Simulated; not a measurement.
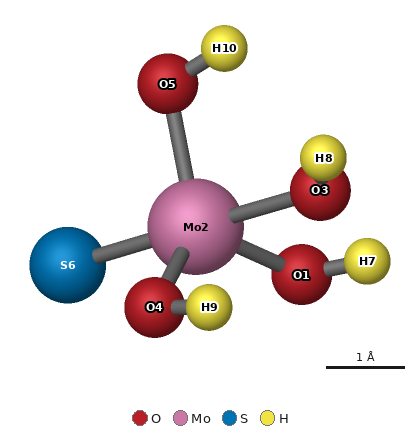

Figure 1. The starting structure (ball-and-stick view, seen at a tilt; atoms are numbered from 1 in the order of the input). Sticks mark near contacts. Bond lengths as drawn: H–O 0.96 to 0.97 Å, Mo–O 1.86 to 2.03 Å and Mo–S 2.10 Å.

**Molecular dynamics, with input and output: MoH₄SO₄ (part 1 of 2)**

- system: MoH₄SO₄
- method: RKS r2SCAN/def2-SVP

The geometry comes from this level: PBE0-D4/def2-TZVP. Figures and captions count atoms from 1; the log counts them from 0 in places.

**Input**
```yaml
crystal:
  periodic: [false, false, false]
  atoms:
    - {symbol: O, position_ang: [-1.221513, -0.533907, -1.407084]}
    - {symbol: Mo, position_ang: [-0.397473, 0.522483, -0.121414]}
    - {symbol: O, position_ang: [0.696060, -1.173743, 0.072750]}
    - {symbol: O, position_ang: [-0.815944, 0.250456, 1.683440]}
    - {symbol: O, position_ang: [1.245590, 1.326828, -0.521598]}
    - {symbol: S, position_ang: [-1.549837, 2.269607, -0.346224]}
    - {symbol: H, position_ang: [-0.776000, -1.396070, -1.411477]}
    - {symbol: H, position_ang: [1.427477, -1.369837, 0.659943]}
    - {symbol: H, position_ang: [-0.456194, -0.596649, 1.974142]}
    - {symbol: H, position_ang: [1.931035, 0.649832, -0.579478]}
basis:
  gaussian: {orbitals: def2-SVP}
hamiltonian: {xc: {name: r2SCAN}}
md: {timestep: 1 fs, n_steps: 30, ensemble: nvt_langevin, temperature: 300, initial_velocities: maxwell_boltzmann, friction: 0.01, seed: 483}
```

Run on 4 threads of Intel Xeon @ 2.50GHz, 15 GiB of memory available, shared host.

Command:
```bash
dft run in.yaml --threads 4 --pin off --events-out ev --progress --plain --max-ram 11315MiB
```

**What the program printed**
```
Functional definition: r2SCAN
  name "r2SCAN"
  cite "Furness, Kaplan, Ning, Perdew & Sun, J. Phys. Chem. Lett. 11, 8208 (2020) doi:10.1021/acs.jpclett.0c02405"
  cite "Furness, Kaplan, Ning, Perdew & Sun, J. Phys. Chem. Lett. 11, 9248 (2020) doi:10.1021/acs.jpclett.0c03077"
  parent r2scan
  parameter k0 = 0.174
  parameter k1 = 0.065
  parameter a1 = 4.9479
  exchange = r2scan_x(k0 = k0, k1 = k1, a1 = a1)
  correlation = r2scan_c
1312 factors; their error is unknown
mean field evaluation 1: about -20917.1583 eV, gradient 1.0e2 eV
mean field evaluation 2: about -20667.3827 eV, gradient 3.1e2 eV
mean field evaluation 4: about -20914.7375 eV, gradient 8.9e1 eV
mean field evaluation 8: about -20935.3512 eV, gradient 2.2e0 eV
mean field evaluation 16: about -20935.3162 eV, gradient 3.6e-3 eV
mean field -20935.31617105 eV, -769.3586788192 hartree, gradient 3.4e-5 eV, S^2 0.000000; 0 other end points of the search recorded, 0 dependent functions left out
the calculation of the forces begins
reference -20935.31619726 eV, -769.3586797824 hartree; 33, 33 occupied and 92, 92 virtual orbitals, 1312 factors
md step     0: t =     0.00 fs  T =   270.0 K  F+E_penalty+E_count = -20935.31617105 eV  E_kin = 0.349002 eV  (35 SCF iters)
these checks for a lower state are left out or cut short: starts, cluster_reference, orbital_swaps, neighbouring_geometries, increment
1312 factors; their error is unknown
mean field -20935.24041006 eV, -769.3558946541 hartree, gradient 8.8e-6 eV, S^2 0.000000; 0 other end points of the search recorded, 0 dependent functions left out
the calculation of the forces begins
reference -20935.24043616 eV, -769.3558956132 hartree; 33, 33 occupied and 92, 92 virtual orbitals, 1312 factors
md step     1: t =     1.00 fs  T =   234.6 K  F+E_penalty+E_count = -20935.24041006 eV  E_kin = 0.303255 eV  (36 SCF iters)
[... from here on the SCF iterations and repeated set-up lines of each step are left out, up to the last step ...]
md step     2: t =     2.00 fs  T =   165.1 K  F+E_penalty+E_count = -20935.13136373 eV  E_kin = 0.213374 eV  (37 SCF iters)
md step     3: t =     3.00 fs  T =   180.7 K  F+E_penalty+E_count = -20935.14369125 eV  E_kin = 0.233517 eV  (37 SCF iters)
md step     4: t =     4.00 fs  T =   252.0 K  F+E_penalty+E_count = -20935.23038288 eV  E_kin = 0.325707 eV  (38 SCF iters)
md step     5: t =     5.00 fs  T =   254.0 K  F+E_penalty+E_count = -20935.25283376 eV  E_kin = 0.328292 eV  (37 SCF iters)
md step     6: t =     6.00 fs  T =   180.5 K  F+E_penalty+E_count = -20935.13550587 eV  E_kin = 0.233362 eV  (37 SCF iters)
md step     7: t =     7.00 fs  T =   122.0 K  F+E_penalty+E_count = -20935.04720415 eV  E_kin = 0.157734 eV  (37 SCF iters)
md step     8: t =     8.00 fs  T =   200.4 K  F+E_penalty+E_count = -20935.15983411 eV  E_kin = 0.259090 eV  (36 SCF iters)
md step     9: t =     9.00 fs  T =   273.4 K  F+E_penalty+E_count = -20935.23156337 eV  E_kin = 0.353426 eV  (37 SCF iters)
md step    10: t =    10.00 fs  T =   181.0 K  F+E_penalty+E_count = -20935.09909679 eV  E_kin = 0.233988 eV  (36 SCF iters)
md step    11: t =    11.00 fs  T =   106.4 K  F+E_penalty+E_count = -20934.99594637 eV  E_kin = 0.137549 eV  (38 SCF iters)
md step    12: t =    12.00 fs  T =   160.5 K  F+E_penalty+E_count = -20935.05173689 eV  E_kin = 0.207455 eV  (38 SCF iters)
md step    13: t =    13.00 fs  T =   231.6 K  F+E_penalty+E_count = -20935.14213172 eV  E_kin = 0.299356 eV  (36 SCF iters)
md step    14: t =    14.00 fs  T =   232.3 K  F+E_penalty+E_count = -20935.14214207 eV  E_kin = 0.300232 eV  (37 SCF iters)
md step    15: t =    15.00 fs  T =   168.2 K  F+E_penalty+E_count = -20935.03249838 eV  E_kin = 0.217386 eV  (36 SCF iters)
md step    16: t =    16.00 fs  T =   165.5 K  F+E_penalty+E_count = -20935.01444243 eV  E_kin = 0.213922 eV  (38 SCF iters)
md step    17: t =    17.00 fs  T =   245.1 K  F+E_penalty+E_count = -20935.14059135 eV  E_kin = 0.316847 eV  (37 SCF iters)
md step    18: t =    18.00 fs  T =   256.3 K  F+E_penalty+E_count = -20935.16985859 eV  E_kin = 0.331257 eV  (37 SCF iters)
md step    19: t =    19.00 fs  T =   186.6 K  F+E_penalty+E_count = -20935.06801635 eV  E_kin = 0.241180 eV  (38 SCF iters)
md step    20: t =    20.00 fs  T =   155.6 K  F+E_penalty+E_count = -20935.00857624 eV  E_kin = 0.201149 eV  (37 SCF iters)
md step    21: t =    21.00 fs  T =   175.2 K  F+E_penalty+E_count = -20935.05211892 eV  E_kin = 0.226472 eV  (38 SCF iters)
md step    22: t =    22.00 fs  T =   218.1 K  F+E_penalty+E_count = -20935.12860446 eV  E_kin = 0.281875 eV  (38 SCF iters)
md step    23: t =    23.00 fs  T =   278.7 K  F+E_penalty+E_count = -20935.14331198 eV  E_kin = 0.360253 eV  (38 SCF iters)
md step    24: t =    24.00 fs  T =   207.2 K  F+E_penalty+E_count = -20935.05048316 eV  E_kin = 0.267818 eV  (38 SCF iters)
md step    25: t =    25.00 fs  T =   172.0 K  F+E_penalty+E_count = -20934.98104292 eV  E_kin = 0.222364 eV  (38 SCF iters)
md step    26: t =    26.00 fs  T =   232.8 K  F+E_penalty+E_count = -20935.07721165 eV  E_kin = 0.300881 eV  (38 SCF iters)
md step    27: t =    27.00 fs  T =   309.2 K  F+E_penalty+E_count = -20935.15309493 eV  E_kin = 0.399608 eV  (38 SCF iters)
md step    28: t =    28.00 fs  T =   239.1 K  F+E_penalty+E_count = -20935.05004558 eV  E_kin = 0.309091 eV  (38 SCF iters)
md step    29: t =    29.00 fs  T =   147.7 K  F+E_penalty+E_count = -20934.94577323 eV  E_kin = 0.190882 eV  (38 SCF iters)
these checks for a lower state are left out or cut short: starts, cluster_reference, orbital_swaps, neighbouring_geometries, increment
1312 factors; their error is unknown
mean field evaluation 256: about -20934.9780 eV, gradient 1.1e-5 eV
mean field -20934.97796701 eV, -769.3462500501 hartree, gradient 1.1e-5 eV, S^2 0.000000; 0 other end points of the search recorded, 0 dependent functions left out
the calculation of the forces begins
reference -20934.97799306 eV, -769.3462510074 hartree; 33, 33 occupied and 92, 92 virtual orbitals, 1312 factors
1312 factors; their error is unknown
mean field -20934.97796701 eV, -769.3462500501 hartree, gradient 1.4e-5 eV, S^2 0.000000; 1 other end points of the search recorded, 0 dependent functions left out
the calculation of the forces begins
reference -20934.97799306 eV, -769.3462510074 hartree; 33, 33 occupied and 92, 92 virtual orbitals, 1312 factors
md step    30: t =    30.00 fs  T =   183.0 K  F+E_penalty+E_count = -20934.97796701 eV  E_kin = 0.236549 eV  (36 SCF iters)
```

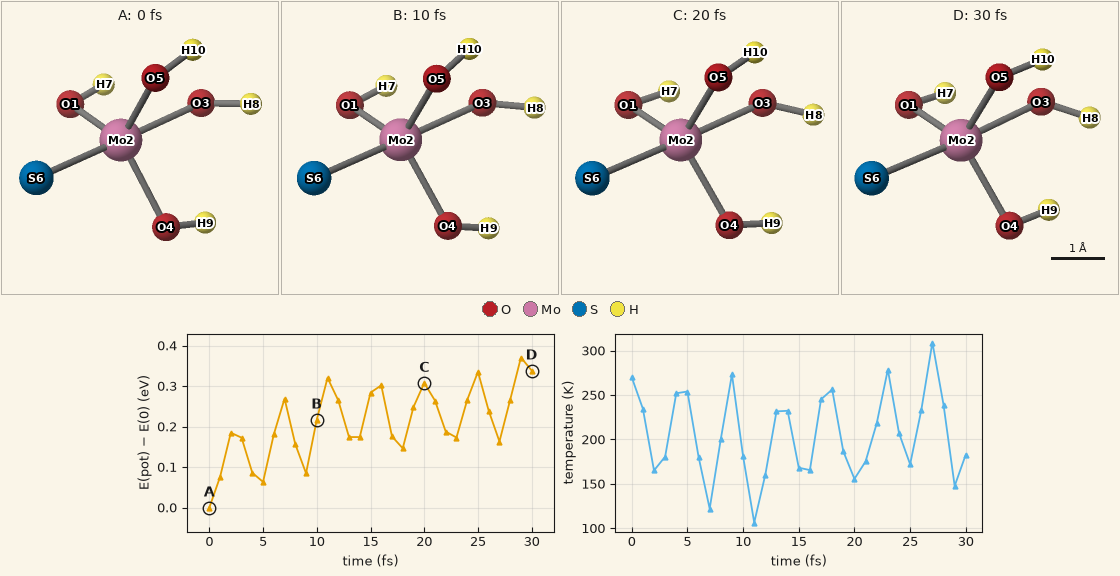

Figure 2. Frames of the molecular dynamics (ball-and-stick, seen at a tilt) above the curves, on which the letters mark them. The trajectory kept here has 31 frames over 30 fs. The temperature starts at 270 K, ranges from 106 to 309 K and averages 209 K over the second half. The potential energy ends 0.338 eV above its first value. After an unweighted best fit of the last frame on the first, the root-mean-square displacement is 0.18 Å, and H9 has moved furthest (0.32 Å).

```
Total energy: -20934.97799306 eV, -769.3462510074 hartree
Atom 0 at    -1.172883    -0.530528    -1.469296 Å, force     1.047176    -2.645497     0.617912 eV/Å
Atom 1 at    -0.376380     0.514317    -0.120844 Å, force    -0.090165     0.636789    -0.863575 eV/Å
Atom 2 at     0.768872    -1.157867     0.034946 Å, force     0.226739    -0.676156     0.908722 eV/Å
Atom 3 at    -0.783997     0.126744     1.669358 Å, force     0.070660     0.039984    -0.133583 eV/Å
Atom 4 at     1.312473     1.316283    -0.431356 Å, force    -1.660294     1.122501    -0.110232 eV/Å
Atom 5 at    -1.634086     2.265151    -0.390910 Å, force     0.703234    -0.858128     0.267660 eV/Å
Atom 6 at    -0.808715    -1.523226    -1.355780 Å, force    -0.831275     2.994620    -0.370001 eV/Å
Atom 7 at     1.177598    -1.642729     0.791071 Å, force    -0.309380     0.511549    -0.794548 eV/Å
Atom 8 at    -0.254983    -0.681787     1.792128 Å, force    -0.217427    -0.029884     0.391685 eV/Å
Atom 9 at     1.989161     0.680024    -0.259941 Å, force     1.060733    -1.095776     0.085961 eV/Å
Dipole moment:     0.457136    -0.714683     0.338011 e Å
```

**Trajectory as extended XYZ (Å, eV, eV/Å), 31 frames, from step=0 to step=30**
```
10
Properties=species:S:1:pos:R:3:forces:R:3 step=0 time_fs=0.0 energy=-20935.31617 temperature=270.0
O    -1.2215   -0.5339   -1.4071   -0.2905   0.0960  -0.2246
Mo   -0.3975    0.5225   -0.1214    0.2743  -0.5210   0.0016
O     0.6961   -1.1737    0.0727   -0.2979   0.0971  -0.2307
O    -0.8159    0.2505    1.6834   -0.1709   0.2262   0.2161
O     1.2456    1.3268   -0.5216    0.0640   0.3489  -0.0353
S    -1.5498    2.2696   -0.3462   -0.4287   0.6665  -0.0754
H    -0.7760   -1.3961   -1.4115    0.1424  -0.2971  -0.0120
H     1.4275   -1.3698    0.6599    0.3139  -0.0746   0.2568
H    -0.4562   -0.5966    1.9741    0.1344  -0.3036   0.1184
H     1.9310    0.6498   -0.5795    0.2589  -0.2384  -0.0150
10
Properties=species:S:1:pos:R:3:forces:R:3 step=1 time_fs=1.0 energy=-20935.24041 temperature=234.6
O    -1.2200   -0.5298   -1.4052    0.4497  -1.5098  -0.3389
Mo   -0.3976    0.5229   -0.1222    0.2853  -0.4795   0.1287
O     0.6978   -1.1738    0.0719    0.8451  -0.2956   0.6841
O    -0.8140    0.2450    1.6833   -0.7648   1.6185  -0.2972
O     1.2467    1.3248   -0.5162   -0.3257   0.7646  -0.0261
S    -1.5539    2.2714   -0.3485   -0.3758   0.5798  -0.0603
H    -0.7570   -1.4295   -1.4110   -0.6318   1.3005   0.0485
H     1.4397   -1.4084    0.6846   -0.8757   0.3317  -0.7021
H    -0.4662   -0.5735    1.9797    0.7223  -1.6707   0.6044
H     1.9191    0.6507   -0.5855    0.6715  -0.6395  -0.0411
10
Properties=species:S:1:pos:R:3:forces:R:3 step=2 time_fs=2.0 energy=-20935.13136 temperature=165.1
O    -1.2186   -0.5258   -1.4030    0.7997  -2.3643  -0.4607
Mo   -0.3979    0.5232   -0.1230    0.3063  -0.4222   0.2808
O     0.7003   -1.1741    0.0717    1.4902  -0.6096   1.2237
O    -0.8124    0.2401    1.6825   -0.9344   1.9865  -0.4513
O     1.2474    1.3233   -0.5111   -0.3390   0.8138  -0.0492
S    -1.5579    2.2735   -0.3509   -0.3182   0.4882  -0.0404
H    -0.7435   -1.4499   -1.4121   -1.0191   2.1174   0.0987
H     1.4455   -1.4447    0.7038   -1.5629   0.6597  -1.2929
H    -0.4673   -0.5672    1.9925    0.8745  -1.9961   0.7269
H     1.9131    0.6449   -0.5927    0.7029  -0.6734  -0.0356
10
Properties=species:S:1:pos:R:3:forces:R:3 step=3 time_fs=3.0 energy=-20935.14369 temperature=180.7
O    -1.2173   -0.5234   -1.4014    0.8105  -2.4968  -0.5398
Mo   -0.3978    0.5236   -0.1239    0.3380  -0.3794   0.4430
O     0.7040   -1.1757    0.0721    1.5386  -0.7047   1.2823
O    -0.8109    0.2358    1.6814   -0.5922   1.1511  -0.1223
O     1.2483    1.3232   -0.5063    0.0499   0.4242  -0.1285
S    -1.5617    2.2757   -0.3528   -0.2534   0.3910  -0.0162
H    -0.7412   -1.4506   -1.4103   -1.0542   2.1958   0.1081
H     1.4374   -1.4755    0.7121   -1.6549   0.7950  -1.4049
H    -0.4603   -0.5789    2.0142    0.5064  -1.0979   0.3494
H     1.9130    0.6307   -0.6019    0.3113  -0.2783   0.0289
10
Properties=species:S:1:pos:R:3:forces:R:3 step=4 time_fs=4.0 energy=-20935.23038 temperature=252.0
O    -1.2166   -0.5231   -1.4006    0.5023  -1.9170  -0.5529
Mo   -0.3974    0.5238   -0.1249    0.3487  -0.3436   0.5999
O     0.7085   -1.1783    0.0737    0.9843  -0.4911   0.8147
O    -0.8094    0.2322    1.6804   -0.0595  -0.1114   0.4266
O     1.2490    1.3241   -0.5010    0.5841  -0.1511  -0.2484
S    -1.5655    2.2784   -0.3545   -0.1737   0.2744   0.0131
H    -0.7512   -1.4313   -1.4037   -0.7505   1.5537   0.0647
H     1.4140   -1.4985    0.7066   -1.1465   0.6529  -0.9867
H    -0.4482   -0.6002    2.0411   -0.0556   0.2385  -0.2648
H     1.9159    0.6128   -0.6110   -0.2335   0.2947   0.1338
10
Properties=species:S:1:pos:R:3:forces:R:3 step=5 time_fs=5.0 energy=-20935.25283 temperature=254.0
O    -1.2155   -0.5239   -1.4003   -0.2387  -0.4479  -0.5554
Mo   -0.3969    0.5240   -0.1259    0.3511  -0.2908   0.7549
O     0.7133   -1.1808    0.0759   -0.1399   0.0822  -0.1936
O    -0.8081    0.2288    1.6795    0.3457  -1.0655   0.8818
O     1.2492    1.3258   -0.4958    0.9788  -0.6040  -0.3630
S    -1.5694    2.2814   -0.3561   -0.0862   0.1463   0.0445
H    -0.7684   -1.3942   -1.3974   -0.0133   0.0040   0.0057
H     1.3822   -1.5136    0.6894   -0.0703   0.1724  -0.0211
H    -0.4376   -0.6204    2.0668   -0.4884   1.2620  -0.7878
H     1.9178    0.5986   -0.6194   -0.6387   0.7414   0.2341
10
Properties=species:S:1:pos:R:3:forces:R:3 step=6 time_fs=6.0 energy=-20935.13551 temperature=180.5
O    -1.2141   -0.5245   -1.4005   -1.2669   1.5850  -0.5710
Mo   -0.3963    0.5240   -0.1267    0.3537  -0.2259   0.8831
O     0.7180   -1.1823    0.0782   -1.5002   0.8901  -1.4650
O    -0.8062    0.2248    1.6783    0.4963  -1.4294   1.0964
O     1.2495    1.3279   -0.4917    1.0933  -0.7818  -0.4301
S    -1.5732    2.2842   -0.3576   -0.0024   0.0201   0.0726
H    -0.7838   -1.3556   -1.3925    1.0144  -2.1034  -0.0315
H     1.3502   -1.5282    0.6709    1.2403  -0.5399   1.2091
H    -0.4320   -0.6288    2.0869   -0.6629   1.6807  -1.0536
H     1.9153    0.5924   -0.6258   -0.7657   0.9044   0.2900
10
Properties=species:S:1:pos:R:3:forces:R:3 step=7 time_fs=7.0 energy=-20935.04720 temperature=122.0
O    -1.2136   -0.5239   -1.4012   -1.8313   2.6956  -0.5969
Mo   -0.3955    0.5240   -0.1274    0.3369  -0.1607   0.9790
O     0.7217   -1.1830    0.0796   -2.1924   1.4172  -2.1675
O    -0.8035    0.2196    1.6776    0.3802  -1.1689   1.0117
O     1.2504    1.3299   -0.4882    0.9728  -0.7169  -0.4428
S    -1.5767    2.2865   -0.3594    0.0729  -0.0966   0.0953
H    -0.7891   -1.3367   -1.3880    1.5871  -3.2531  -0.0326
H     1.3290   -1.5484    0.6628    1.8919  -0.9956   1.8710
H    -0.4325   -0.6203    2.1001   -0.5630   1.4608  -1.0109
H     1.9088    0.5930   -0.6290   -0.6552   0.8181   0.2936
10
Properties=species:S:1:pos:R:3:forces:R:3 step=8 time_fs=8.0 energy=-20935.15983 temperature=200.4
O    -1.2141   -0.5212   -1.4023   -1.2759   1.6246  -0.6035
Mo   -0.3947    0.5241   -0.1280    0.3087  -0.1019   1.0406
O     0.7241   -1.1830    0.0797   -1.6121   1.1426  -1.6680
O    -0.8002    0.2134    1.6773   -0.0156  -0.2676   0.5688
O     1.2523    1.3318   -0.4849    0.6294  -0.4221  -0.3970
S    -1.5798    2.2884   -0.3618    0.1327  -0.1930   0.1126
H    -0.7793   -1.3488   -1.3854    1.0432  -2.1741  -0.0272
H     1.3248   -1.5758    0.6715    1.2866  -0.6874   1.3340
H    -0.4386   -0.5974    2.1042   -0.1745   0.5855  -0.6025
H     1.8981    0.5988   -0.6297   -0.3225   0.4935   0.2422
10
Properties=species:S:1:pos:R:3:forces:R:3 step=9 time_fs=9.0 energy=-20935.23156 temperature=273.4
O    -1.2150   -0.5178   -1.4042   -0.1789  -0.4509  -0.5682
Mo   -0.3940    0.5243   -0.1283    0.2751  -0.0632   1.0508
O     0.7257   -1.1828    0.0793   -0.3551   0.2973  -0.4681
O    -0.7959    0.2063    1.6770   -0.6665   1.1865  -0.2108
O     1.2551    1.3336   -0.4814    0.0604   0.1130  -0.2873
S    -1.5825    2.2901   -0.3645    0.1799  -0.2751   0.1262
H    -0.7584   -1.3833   -1.3822   -0.0257  -0.0401  -0.0234
H     1.3322   -1.6090    0.6946    0.0137   0.1613   0.0937
H    -0.4472   -0.5698    2.1012    0.4700  -0.8489   0.1554
H     1.8852    0.6095   -0.6273    0.2271  -0.0798   0.1317
```
